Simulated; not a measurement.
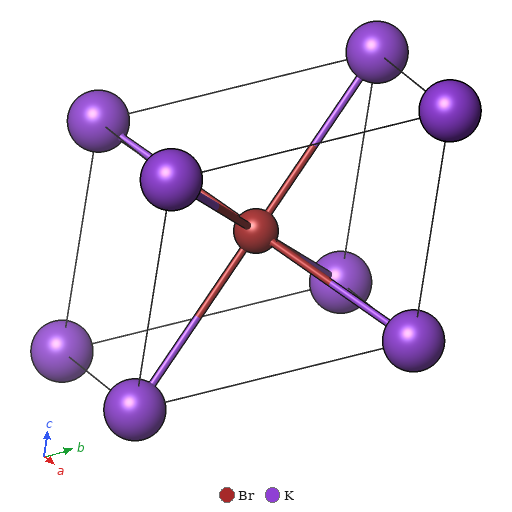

System: KBr, space group Fm-3m (No. 225). The picture shows the cell.

Input file:
```
crystal:
  lattice:
    - [0.0, 3.3, 3.3]
    - [3.3, 0.0, 3.3]
    - [3.3, 3.3, 0.0]
  atoms:
    - { symbol: Br, position: [0.5, 0.5, 0.5] }
    - { symbol: K, position: [0.0, 0.0, 0.0] }
kpoints:
  mp_grid: { grid: [5, 5, 5] }
scf:
  occupations: { method: fermi_dirac, width: 0.05 }
hamiltonian:
  xc: pbe
  pseudopotentials: { kind: all_electron, lapw: { basis_error: 0.001 } }
output:
  forces: true
  stress: true
elastic:
  mode: clamped_ion
  stencil: two_point
```

Run as:
```bash
dft run input.yaml --threads 1 --pin off --max-ram 3072MiB --backend cpu --events-out ev --progress --plain --runs-dir out
```

Calculation: all-electron LAPW DFT, no spin polarisation; elastic constants in Voigt order on the axes of the given cell. Level: PBE.

- k mesh: 5×5×5
- occupations: Fermi–Dirac
- smearing width: 0.05 eV
- potentials: all electron LAPW, scalar relativistic
- wave cutoff: 136.9 eV
- density cutoff: 547.7 eV
- program settings: basis error eV/atom 0.001

Describe the result: the stiffness matrix in Voigt order.

All six eigenvalues of the matrix are positive (the least is 5 GPa), so the crystal is mechanically stable. Over all directions E runs from 13.6 to 37.1 GPa, a ratio of 2.7, a strong anisotropy. E is 37.1 GPa along x, y and z alike, and 13.6 GPa along the body diagonal x + y + z. The Hill averages are K = 16.8 GPa and G = 8.3 GPa; K/G = 2.02.

Stiffness matrix C (GPa), Voigt order:
|  | xx | yy | zz | yz | xz | xy |
| --- | --- | --- | --- | --- | --- | --- |
| xx | 38.7 | 5.9 | 5.9 | 0.0 | 0.0 | 0.0 |
| yy | 5.9 | 38.7 | 5.9 | 0.0 | 0.0 | 0.0 |
| zz | 5.9 | 5.9 | 38.7 | 0.0 | 0.0 | 0.0 |
| yz | 0.0 | 0.0 | 0.0 | 5.0 | 0.0 | 0.0 |
| xz | 0.0 | 0.0 | 0.0 | 0.0 | 5.0 | 0.0 |
| xy | 0.0 | 0.0 | 0.0 | 0.0 | 0.0 | 5.0 |

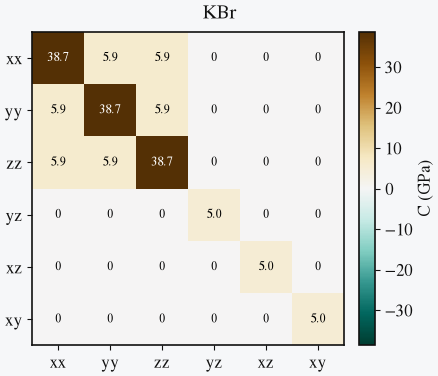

Run time: the PBE elastic-constant run behind this (2 atoms in its input) took 17 s of wall time on one thread of Arm Neoverse V1, with a peak memory of 0.26 GiB. The host was shared, so the time is rough. The program was a development build.
